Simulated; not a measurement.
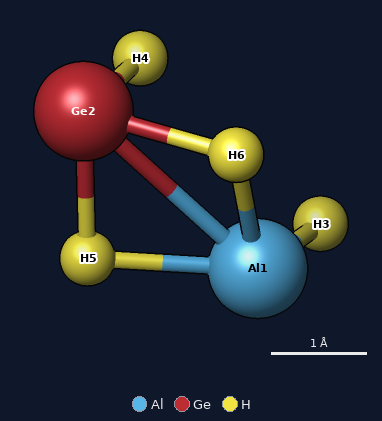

The structure (ball-and-stick view, seen at a tilt; atoms are numbered from 1 in the order of the input). Sticks mark near contacts. Bond lengths as drawn: Al–Ge 2.65 Å, Al–H 1.60 to 1.81 Å and Ge–H 1.60 to 1.71 Å.

**Run report: AlGeH$_{4}$, single-point calculation**

- system: AlGeH$_{4}$, multiplicity 2
- method: UKS B3LYP-D4/def2-TZVPP

The geometry is a minimum found at another level. The geometry comes from this level: PBE0-D4/def2-TZVP.

**Log**
```
Functional definition: B3LYP
  name "B3LYP"
  cite "Stephens, Devlin, Chabalowski & Frisch, J. Phys. Chem. 98, 11623 (1994) doi:10.1021/j100096a001"
  cite "Becke, Phys. Rev. A 38, 3098 (1988) doi:10.1103/PhysRevA.38.3098"
  cite "Lee, Yang & Parr, Phys. Rev. B 37, 785 (1988) doi:10.1103/PhysRevB.37.785"
  cite "Vosko, Wilk & Nusair, Can. J. Phys. 58, 1200 (1980) doi:10.1139/p80-159"
  parameter a0 = 0.2
  parameter ax = 0.72
  parameter ac = 0.81
  exchange = (1 - a0 - ax)*slater_x + ax*b88_x + a0*exact_x
  correlation = (1 - ac)*vwn_rpa_c + ac*lyp_c
918 factors; their error is unknown
mean field evaluation 1: about -63179.2794 eV, gradient 1.5e1 eV
mean field evaluation 2: about -63179.8683 eV, gradient 1.3e1 eV
mean field evaluation 4: about -63180.4865 eV, gradient 8.0e-1 eV
mean field evaluation 8: about -63180.7118 eV, gradient 1.4e-1 eV
mean field evaluation 16: about -63180.7119 eV, gradient 6.5e-5 eV
mean field -63180.71185213 eV, -2321.8483351413 hartree, gradient 6.5e-5 eV, S^2 0.752462; 0 other end points of the search recorded, 0 dependent functions left out
reference -63180.71208185 eV, -2321.8483435832 hartree; 25, 24 occupied and 121, 122 virtual orbitals, 918 factors
Total energy: -63180.87190229 eV, -2321.8542168762 hartree
```

This output came from the following input.

**Input**
```yaml
crystal:
  periodic: [false, false, false]
  atoms:
    - {symbol: Al, position_ang: [0.734636, -0.850060, 0.424672]}
    - {symbol: Ge, position_ang: [-1.428805, 0.390384, -0.457862]}
    - {symbol: H, position_ang: [2.043144, 0.066645, 0.472607]}
    - {symbol: H, position_ang: [-0.182061, 1.387506, -0.448310]}
    - {symbol: H, position_ang: [-0.334253, -0.798916, -1.030495]}
    - {symbol: H, position_ang: [-0.832671, -0.195548, 1.039378]}
basis:
  gaussian: {orbitals: def2-TZVPP}
magnetization: {spin_polarized: true, initial_magnetization: 1}
hamiltonian: {xc: {name: B3LYP}, dispersion: d4}
```

Run as:
```bash
dft run in.yaml --threads 2 --pin off --events-out ev --progress --plain --max-ram 4352MiB
```

**Summary**

| quantity | value |
| --- | --- |
| outcome | converged |
| total energy | −63180.8719 eV |
| mean-field energy | −63180.7121 eV |
| dispersion energy | −0.1598 eV |
| ⟨S²⟩ | 0.752 |
| SCF solution under orbital rotations | stable |
| hardware | 2 threads of Intel Xeon, 15 GiB of memory available, shared host |
| wall time | 2.7 s (CPU time 5.1 s) |
| peak memory | 0.41 GiB |
